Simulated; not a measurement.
# Tc of Nb2InC (P6_3/mmc) from its phonons

Wanted: λ, ω_log and Tc of Nb2InC (P6_3/mmc). The cell shown first is a relaxed one, from steps not shown here.

Calculated with an electronic-structure code; DFT PBEsol, scalar-relativistic, plane waves, PAW; PAW set soft_1.

## (1) The cell after earlier relaxation steps

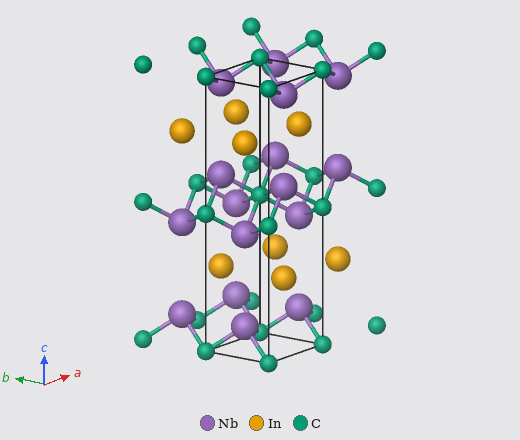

The cell as given, from a free direction (niobium purple, indium orange, carbon teal). 2×2×1 cells are drawn. Bonds to atoms that aren't drawn are left out. Some periodic images of atoms are drawn too.

## (2) Coupling and resistivity: q 3×3×1, k 9×9×2, scattering 12×12×8

The run that gives the couplings also evaluates McMillan's and Allen and Dynes's formulas and, where asked, the Eliashberg equations, over a range of μ*.

The input, input.yaml:

```yaml
crystal:
  lattice:
    - [3.1545508859, 0.0, 0.0]
    - [-1.577275443, 2.7319212047, 0.0]
    - [0.0, 0.0, 14.3507353683]
  atoms:
    - { symbol: Nb, position: [0.6666666667, 0.3333333333, 0.9172192986] }
    - { symbol: Nb, position: [0.3333333333, 0.6666666667, 0.0827807014] }
    - { symbol: Nb, position: [0.3333333333, 0.6666666667, 0.4172192986] }
    - { symbol: Nb, position: [0.6666666667, 0.3333333333, 0.5827807014] }
    - { symbol: In, position: [0.6666666667, 0.3333333333, 0.25] }
    - { symbol: In, position: [0.3333333333, 0.6666666667, 0.75] }
    - { symbol: C, position: [0.0, 0.0, 0.0] }
    - { symbol: C, position: [0.0, 0.0, 0.5] }
kpoints:
  mp_grid: { grid: [9, 9, 2] }
hamiltonian:
  xc: pbesol
  pseudopotentials: { kind: paw, paw: { folder: soft_1 }, xc_functional: pbe }
scf:
  occupations: { method: methfessel_paxton, width: 0.2 }
output:
  eigenvalues: true
phonons:
  method: dfpt
  qmesh: [3, 3, 1]
  temperatures: { t_max: 1000, t_step: 50 }
  qpath:
    path:
      - [[0.0, 0.0, 0.0], [0.5, 0.0, 0.0], [0.33333333, 0.33333333, 0.0], [0.0, 0.0, 0.0], [0.0, 0.0, 0.5], [0.5, 0.0, 0.5], [0.33333333, 0.33333333, 0.5], [0.0, 0.0, 0.5]]
      - [[0.5, 0.0, 0.5], [0.5, 0.0, 0.0]]
      - [[0.33333333, 0.33333333, 0.5], [0.33333333, 0.33333333, 0.0]]
    npoints: 10
  electrical_resistivity:
    mesh: [12, 12, 8]
    temperatures: [20.0, 50.0, 80.0, 100.0, 150.0, 200.0, 273.0, 300.0, 400.0, 500.0, 600.0, 800.0]
  superconductivity: { mesh: [12, 12, 8] }
```

Launch:

```console
dft run input.yaml --threads 8 --pin off --max-ram 20480MiB --backend cpu --events-out ev --progress --plain --runs-dir out
```

Numbers of over 12 decimals in the logs are rounded to 6 here.

What it wrote:

```text
Engine: dft, aarch64-unknown-linux-gnu
Pseudopotentials: kind: paw
Pseudopotential: Nb, paw, valence charge 13, recommended cutoff 420 eV (normal), soft_1/Nb.paw
Pseudopotential: In, paw, valence charge 13, recommended cutoff 420 eV (normal), soft_1/In.paw
Pseudopotential: C, paw, valence charge 4, recommended cutoff 420 eV (normal), soft_1/C.paw
Functional definition: PBEsol
  exchange = pbesol_x
  correlation = pbesol_c
Crystal: 8 atoms, lattice volume = 123.674 Å³
Basis set: ecut = 420 eV, 2399 PW (Γ), exchange–correlation on 48×48×192 points (8 copies of the dense FFT grid, shifted against one another)
Bands: 52, of which v1, the nominal top of the filled ones, is band 43 counted from 1 (42 counted from 0)
Symmetry: 24 space group operations
k-points: 24 of 162
Non-local potential: Nb, projectors of the file, l = 0: 3, l = 1: 2, l = 2: 2, l = 3: 1
Non-local potential: In, projectors of the file, l = 0: 2, l = 1: 2, l = 2: 2, l = 3: 1
Non-local potential: C, projectors of the file, l = 0: 2, l = 1: 2, l = 2: 1
PAW form: soft (Blöchl's): semilocal exchange-correlation on the pseudo side does not see the compensation charge
PAW frozen core: Nb, regenerated for the run's functional, and the local potential with it (the file was generated under x = pbe(κ = 0.804, μ = 0.219515), c = pbe(β = 0.066725))
PAW frozen core: In, regenerated for the run's functional, and the local potential with it (the file was generated under x = pbe(κ = 0.804, μ = 0.219515), c = pbe(β = 0.066725))
PAW frozen core: C, regenerated for the run's functional, and the local potential with it (the file was generated under x = pbe(κ = 0.804, μ = 0.219515), c = pbe(β = 0.066725))
PAW one-centre angular grid: Nb, 590 points (default); XC on 64 Gauss nodes
PAW one-centre angular grid: In, 590 points (default); XC on 64 Gauss nodes
PAW one-centre angular grid: C, 110 points (default); XC on 64 Gauss nodes
Initial density: superposition of atomic densities (chi_scale 0.1, normalization cell, long waves kept (reshape's long-wave potential 0.20 eV rms))
Initial wavefunctions: pseudopotential atomic-orbital guess
Functional: x = pbesol(κ = 0.804, μ = 0.123457), c = pbesol(β = 0.046)
SCF iter   1: F=—  HF=-29535.281835 eV  |F-HF|=—  |Δ(HF+E_count)|=         —  Δρ=9.70e-2  dr2=1.78e1  ethr=3.10e-3  ⟨swp⟩=5.6  Hψ=4722  notcnv=0
preconditioner: auto → Resta (q_TF=auto, 2.568 Å⁻¹)  ε∞=6.6  [insulator: Δε(μ)=0.147 eV  Ē_g=10.360 eV  σ=0.200 eV  W_gap=0.58  n_scr=40 (ndim 8)  ℏωp=24.5 eV  f_vac=0.000  D(μ)=2.32/eV (n_scr^D=8)  ε∞_Penn≈6.6]
SCF iter   2: F=—  HF=-29531.146342 eV  |F-HF|=—  |Δ(HF+E_count)|=    4.14e0  S|Δr|=    0.00e0  Δρ=4.13e-2  dr2=2.79e0  ethr=3.10e-3  ⟨swp⟩=2.9  Hψ=2473  notcnv=0  defer=48
preconditioner: auto → Kerker (q_TF=auto, 2.568 Å⁻¹)  [metal: Δε(μ)=0.137 eV  Ē_g=10.118 eV  σ=0.200 eV  W_gap=0.48  n_scr=40 (ndim 8)  ℏωp=24.5 eV  f_vac=0.000  D(μ)=1.53/eV (n_scr^D=6)]
SCF iter   3: F=—  HF=-29530.397703 eV  |F-HF|=—  |Δ(HF+E_count)|=   7.49e-1  S|Δr|=    0.00e0  Δρ=1.08e-2  dr2=9.61e-2  ethr=3.10e-3  ⟨swp⟩=2.2  Hψ=1952  notcnv=0  defer=42
SCF iter   4: F=—  HF=-29530.380721 eV  |F-HF|=—  |Δ(HF+E_count)|=   1.70e-2  S|Δr|=    0.00e0  Δρ=1.72e-3  dr2=6.67e-3  ethr=1.12e-4  ⟨swp⟩=2.5  Hψ=1774  notcnv=0  defer=41
SCF iter   5: F=—  HF=-29530.379498 eV  |F-HF|=—  |Δ(HF+E_count)|=   1.22e-3  S|Δr|=    0.00e0  Δρ=4.69e-4  dr2=1.02e-3  ethr=7.76e-6  ⟨swp⟩=2.8  Hψ=2124  notcnv=0  defer=41
SCF iter   6: F=—  HF=-29530.379308 eV  |F-HF|=—  |Δ(HF+E_count)|=   1.90e-4  S|Δr|=    0.00e0  Δρ=1.56e-4  dr2=7.16e-5  ethr=1.18e-6  ⟨swp⟩=2.0  Hψ=1799  notcnv=0  defer=41
SCF iter   7: F=—  HF=-29530.379294 eV  |F-HF|=—  |Δ(HF+E_count)|=   1.44e-5  S|Δr|=    0.00e0  Δρ=3.95e-5  dr2=4.04e-6  ethr=8.33e-8  ⟨swp⟩=2.0  Hψ=1546  notcnv=0  defer=41
SCF iter   8: F=—  HF=-29530.379295 eV  |F-HF|=—  |Δ(HF+E_count)|=   1.32e-6  S|Δr|=    0.00e0  Δρ=8.16e-6  dr2=8.90e-8  ethr=4.70e-9  ⟨swp⟩=2.0  Hψ=1589  notcnv=0  defer=41
SCF iter   9: F=—  HF=-29530.379295 eV  |F-HF|=—  |Δ(HF+E_count)|=   1.02e-8  S|Δr|=    0.00e0  Δρ=1.69e-6  dr2=6.60e-9  ethr=1.03e-10  ⟨swp⟩=2.0  Hψ=1848  notcnv=0  defer=41
SCF iter  10: F=—  HF=-29530.379295 eV  |F-HF|=—  |Δ(HF+E_count)|=  9.71e-10  S|Δr|=    0.00e0  Δρ=3.24e-7  dr2=1.26e-10  ethr=7.68e-12  ⟨swp⟩=2.0  Hψ=1606  notcnv=0  defer=41
[...]
SCF 1 converged in 11 iterations: F = -29530.379295 eV  dr2 = 7.14e-12
  greatest PAW one-centre occupation: 0.998 electrons in one spin orbital (limit 2), on the Nb atom at site 3 (counted from 0), in its partial waves of l = 0
phonons: the bands overlap, so this run is a metal and interpolates without the dipole-dipole term. If the crystal is really an insulator or semiconductor, its LO-TO splitting is missing
NSCF: frozen V_eff on 24 k-points
NSCF: frozen V_eff on 50 k-points
DFPT response loops at q = (0, 0, 0) (fractional): preconditioner auto → Kerker (q_TF=auto, 2.568 Å⁻¹) (partly filled bands, converged f_vac=0.000); β = 1.00, the filter's whole step (`scf.mixing.beta` (0.50) is not read by the response loops under this deck's `scf.mixing.preconditioner`; to damp them name `kerker` or `kerker_dos`, under which they read `scf.mixing.beta`, and type it under 1.00, their step now; both keys bind the ground state too); Broyden in place of MSR1
NSCF: frozen V_eff on 180 k-points
DFPT response loops at q = (0, 0.333333, 0) (fractional): mixed as the last ones told, above
NSCF: frozen V_eff on 180 k-points
DFPT response loops at q = (0.333333, 0.333333, 0) (fractional): mixed as the last ones told, above
[...]
SCF iter   2: F=—  HF=-29531.146342 eV  |F-HF|=—  |Δ(HF+E_count)|=    4.14e0  S|Δr|=    0.00e0  Δρ=4.13e-2  dr2=2.79e0  ethr=3.10e-3  ⟨swp⟩=2.9  Hψ=2473  notcnv=0  defer=48
SCF iter   3: F=—  HF=-29530.397703 eV  |F-HF|=—  |Δ(HF+E_count)|=   7.49e-1  S|Δr|=    0.00e0  Δρ=1.08e-2  dr2=9.61e-2  ethr=3.10e-3  ⟨swp⟩=2.2  Hψ=1952  notcnv=0  defer=42
SCF iter   4: F=—  HF=-29530.380721 eV  |F-HF|=—  |Δ(HF+E_count)|=   1.70e-2  S|Δr|=    0.00e0  Δρ=1.72e-3  dr2=6.67e-3  ethr=1.12e-4  ⟨swp⟩=2.5  Hψ=1774  notcnv=0  defer=41
SCF iter   5: F=—  HF=-29530.379498 eV  |F-HF|=—  |Δ(HF+E_count)|=   1.22e-3  S|Δr|=    0.00e0  Δρ=4.69e-4  dr2=1.02e-3  ethr=7.76e-6  ⟨swp⟩=2.8  Hψ=2124  notcnv=0  defer=41
SCF iter   6: F=—  HF=-29530.379308 eV  |F-HF|=—  |Δ(HF+E_count)|=   1.90e-4  S|Δr|=    0.00e0  Δρ=1.56e-4  dr2=7.16e-5  ethr=1.18e-6  ⟨swp⟩=2.0  Hψ=1799  notcnv=0  defer=41
[...]
Hall coefficient in a weak field at 20 K (a third of the trace): -5.246e-10 m³/C (how far it moves between the two finest meshes is not known); by each state's relaxation time: -6.409e-10 m³/C; by a constant relaxation time: -3.145e-10 m³/C
  mean free path at 50 K (of a tensor a third of its trace): 330 nm by what each carries, 268 by the Fermi surface alone
  Hall coefficient in a weak field at 50 K (a third of the trace): -3.471e-10 m³/C (how far it moves between the two finest meshes is not known); by each state's relaxation time: -3.608e-10 m³/C; by a constant relaxation time: -3.120e-10 m³/C
  mean free path at 80 K (of a tensor a third of its trace): 74.4 nm by what each carries, 63.2 by the Fermi surface alone
  Hall coefficient in a weak field at 80 K (a third of the trace): -3.299e-10 m³/C (how far it moves between the two finest meshes is not known); by each state's relaxation time: -3.334e-10 m³/C; by a constant relaxation time: -3.114e-10 m³/C
  mean free path at 100 K (of a tensor a third of its trace): 42.6 nm by what each carries, 37.2 by the Fermi surface alone
  Hall coefficient in a weak field at 100 K (a third of the trace): -3.242e-10 m³/C (how far it moves between the two finest meshes is not known); by each state's relaxation time: -3.250e-10 m³/C; by a constant relaxation time: -3.114e-10 m³/C
  mean free path at 150 K (of a tensor a third of its trace): 19.3 nm by what each carries, 17.5 by the Fermi surface alone
  Hall coefficient in a weak field at 150 K (a third of the trace): -3.157e-10 m³/C (how far it moves between the two finest meshes is not known); by each state's relaxation time: -3.141e-10 m³/C; by a constant relaxation time: -3.118e-10 m³/C
  mean free path at 200 K (of a tensor a third of its trace): 12.4 nm by what each carries, 11.3 by the Fermi surface alone
  Hall coefficient in a weak field at 200 K (a third of the trace): -3.112e-10 m³/C (how far it moves between the two finest meshes is not known); by each state's relaxation time: -3.094e-10 m³/C; by a constant relaxation time: -3.125e-10 m³/C
  mean free path at 273 K (of a tensor a third of its trace): 8.11 nm by what each carries, 7.49 by the Fermi surface alone
  Hall coefficient in a weak field at 273 K (a third of the trace): -3.067e-10 m³/C (how far it moves between the two finest meshes is not known); by each state's relaxation time: -3.053e-10 m³/C; by a constant relaxation time: -3.134e-10 m³/C
  mean free path at 300 K (of a tensor a third of its trace): 7.20 nm by what each carries, 6.67 by the Fermi surface alone
  Hall coefficient in a weak field at 300 K (a third of the trace): -3.055e-10 m³/C (how far it moves between the two finest meshes is not known); by each state's relaxation time: -3.042e-10 m³/C; by a constant relaxation time: -3.138e-10 m³/C
  mean free path at 400 K (of a tensor a third of its trace): 5.12 nm by what each carries, 4.75 by the Fermi surface alone
  Hall coefficient in a weak field at 400 K (a third of the trace): -3.024e-10 m³/C (how far it moves between the two finest meshes is not known); by each state's relaxation time: -3.018e-10 m³/C; by a constant relaxation time: -3.153e-10 m³/C
  mean free path at 500 K (of a tensor a third of its trace): 4.00 nm by what each carries, 3.70 by the Fermi surface alone
  Hall coefficient in a weak field at 500 K (a third of the trace): -3.016e-10 m³/C (how far it moves between the two finest meshes is not known); by each state's relaxation time: -3.014e-10 m³/C; by a constant relaxation time: -3.174e-10 m³/C
  mean free path at 600 K (of a tensor a third of its trace): 3.30 nm by what each carries, 3.04 by the Fermi surface alone
  Hall coefficient in a weak field at 600 K (a third of the trace): -3.027e-10 m³/C (how far it moves between the two finest meshes is not known); by each state's relaxation time: -3.028e-10 m³/C; by a constant relaxation time: -3.202e-10 m³/C
  mean free path at 800 K (of a tensor a third of its trace): 2.46 nm by what each carries, 2.25 by the Fermi surface alone
  Hall coefficient in a weak field at 800 K (a third of the trace): -3.104e-10 m³/C (how far it moves between the two finest meshes is not known); by each state's relaxation time: -3.109e-10 m³/C; by a constant relaxation time: -3.276e-10 m³/C
  the resistivity times a path that all electrons share, by the Fermi surface of the deck's mesh alone (a third of the trace): 1.473e-15 Ω·m²
  not converged in the mesh (λ; λ_tr; the resistivity at 20 K by 29.95 %; the resistivity at 50 K by 2.87 %; the resistivity at 80 K by 6.58 %; the resistivity at 100 K by 6.28 %; the resistivity at 150 K by 4.10 %; the resistivity at 200 K by 2.39 %): between neighbouring meshes, the two finest first, λ moves by 1.72 %, λ_tr by 3.52 % and the resistivity by up to 29.95 %; an estimate, no bound, puts it up to 1.0e-6 % above the Boltzmann equation's exact value after up to 6 iterations (at most 30 are made, fewer where the estimate is under 1.0e-6 % of each spin channel's own resistivity)
  vibrations of 9 cells: unjudged by the run; compare a larger repeat
  the changes of the potential over all sites missed a rigid shift's by 0.00 % (the site terms' by 0.03 %)
  at the force constants' own smearing the fine mesh and the k-points of their solves give squared frequencies that differ by 9.4 % of the larger at the most, at (0, 0, 0)
--- Superconductivity: potentials and phonons of a 3×3×1 supercell ---
           mesh         λ    ħω_log (meV)  μ* declared at (meV)
        12×12×8    0.3391          24.680               34.876
          6×6×4    0.3333          25.461               36.181
  λ by the species' shares of the modes' patterns: Nb 0.2173, In 0.0768, C 0.0450
  with the Fermi level up to 80.6 meV (the hardest mode) off, states and modes as they are: density of states 1.6980 to 1.9961 /eV of one spin and cell, λ 0.3273 to 0.3771
  transition temperature on the deck's mesh (K), isotropic and anisotropic, restricted to the Fermi surface (FSR) and over the full bandwidth (FBW), and the last with the density of states resolved in a narrower window:
        μ*   McMillan   Allen–Dynes      iso. FSR      iso. FBW    aniso. FSR    aniso. FBW  narrow window
      0.08      0.761         0.773         0.682         0.684         0.771         0.773          0.773
      0.10      0.402         0.408         0.356         0.356         0.422         0.423          0.423
      0.12      0.181         0.183         0.163         0.162         0.208         0.208          0.208
      0.13      0.112         0.114         0.103         0.103         0.139         0.138          0.138
      0.14      0.065         0.066    none_found    none_found    none_found    none_found     none_found
      0.16      0.017         0.017    none_found    none_found    none_found    none_found     none_found
      0.20      0.000         0.000    none_found    none_found    none_found    none_found     none_found
  none_found: no transition down to 0.1 K
  isotope coefficients −∂ln Tc/∂ln M under μ* = 0.13, the force constants as they are, of the isotropic transitions restricted to the Fermi surface and over the full bandwidth: Nb 0.108 and 0.109, In 0.099 and 0.099, C -0.113 and -0.113
  gaps at the Fermi level over the full bandwidth under μ* = 0.1, 0.106 K: 0.036 to 0.101 meV
  gaps at the Fermi level over the full bandwidth under μ* = 0.13, 0.035 K: 0.009 to 0.035 meV
  not converged in the mesh (the transition temperature): between neighbouring meshes, the two finest first, λ moves by 1.72 % and the anisotropic transition temperature over the full bandwidth at μ* = 0.13 by 5.77 %; converged means that the two finest part by at most 2.00 % and 5.00 %
  vibrations of 9 cells: unjudged by the run; compare a larger repeat
  the changes of the potential over all sites missed a rigid shift's by 0.00 % (the site terms' by 0.03 %)
  at the force constants' own smearing the fine mesh and the k-points of their solves give squared frequencies that differ by 9.4 % of the larger at the most, at (0, 0, 0)
[key lines of the parts left out:]
SCF converged after 11 iterations
Free energy (F): -29530.379295 eV
Fermi energy:    16.528045 eV
```

The job ended after 18 min (8 threads of Arm Neoverse V1, shared host; peak memory 9.2 GiB).

The column dr2 measures how far the density is from self-consistency, as an energy; F and HF (Harris–Foulkes) agree once it is small.

Numbers from this step:

```yaml
volume_per_atom: 15.46 Å³/atom
metallic_on_mesh: yes
gap_on_the_k_mesh: 0 eV
zero_point_energy: 0.4276 eV/cell
share_of_imaginary_modes_in_the_plain_interpolation_between_solved_wavevectors: 0
highest_frequency_solved_or_plainly_interpolated: 651.2 cm⁻¹
debye_temperature_second_moment: 654 K
resistivity_at_300_k: 22.69 μΩ cm, mean of the axes
coupling_constant_lambda: 0.3391
density_of_states_at_the_fermi_level: 1.786 states/eV a spin and cell
log_mean_phonon_energy_omega_log: 24.68 meV
transport_coupling_constant_lambda_tr: 0.3687, 0.3687, 0.3429 (xx, yy, zz)
drude_plasma_energy: 4.638, 4.638, 3.357 eV (xx, yy, zz)
resistivity_times_mean_free_path: 12.45, 12.45, 19.29 × 10⁻¹⁶ Ω m² (xx, yy, zz)
second_moment_phonon_energy_omega: 34.88 meV
```

An empty cell: under 1 mK by a formula, or no transition down to the floor of the Eliashberg search. Transition temperatures:

```csv
μ*,McMillan Tc (K),Allen–Dynes Tc (K),isotropic Fermi-surface Tc (K),isotropic full bandwidth Tc (K),anisotropic Fermi-surface Tc (K),anisotropic full bandwidth Tc (K),anisotropic narrow window Tc (K)
0.08,0.761,0.773,0.682,0.684,0.771,0.773,0.773
0.1,0.402,0.408,0.356,0.356,0.422,0.423,0.423
0.12,0.181,0.183,0.163,0.162,0.208,0.208,0.208
0.13,0.112,0.114,0.103,0.103,0.139,0.138,0.138
0.14,0.0651,0.0658,-,-,-,-,-
0.16,0.0166,0.0168,-,-,-,-,-
0.2,-,-,-,-,-,-,-
```

[end of part 1 of 2]

[Logs are printed without paths, hosts, clocks, repeated set-up lines and the standing remarks that a program may print on its own settings, such as how far it seeks lower states.]

[Hosts, paths, dates, database ids (printed as entryN), source tags and the programs' standing remarks are cut or masked in the printed files.]
